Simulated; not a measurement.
# Band structure of C₆H₁₂N₃P

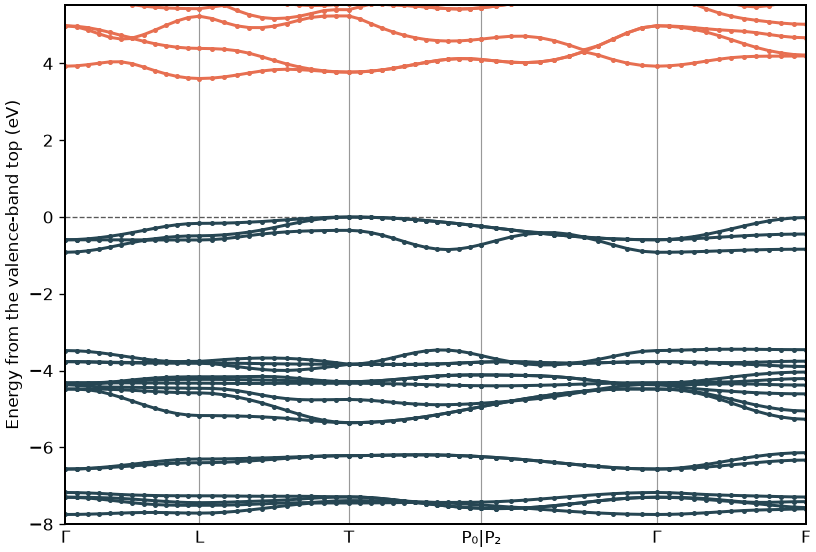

C₆H₁₂N₃P (space group R3m, No. 160); a = 9.618 Å and c = 7.005 Å. The bands below were calculated with the LDA functional (a plane-wave cutoff of 420 eV and 4 × 4 × 4 k-points). Dots are the computed points. Zero is the top of the valence band.

On the lines shown, the highest filled state is at T, the lowest empty one at L. That makes an indirect gap of 3.61 eV. Vertical transitions start at 3.77 eV, at L. The top valence bands (3 of them) reach down to −0.9 eV. A gap of 2.5 eV parts them from the next set. LDA as a rule gives too small a gap, so the measured one is probably larger.

Run time: 85 s on 2 threads of Arm Neoverse V2, shared host (SCF, bands and DOS, LDA, PH12C6N3, 22 atoms, k-mesh 4×4×4, cutoff 420 eV, dense mesh 8×8×8).
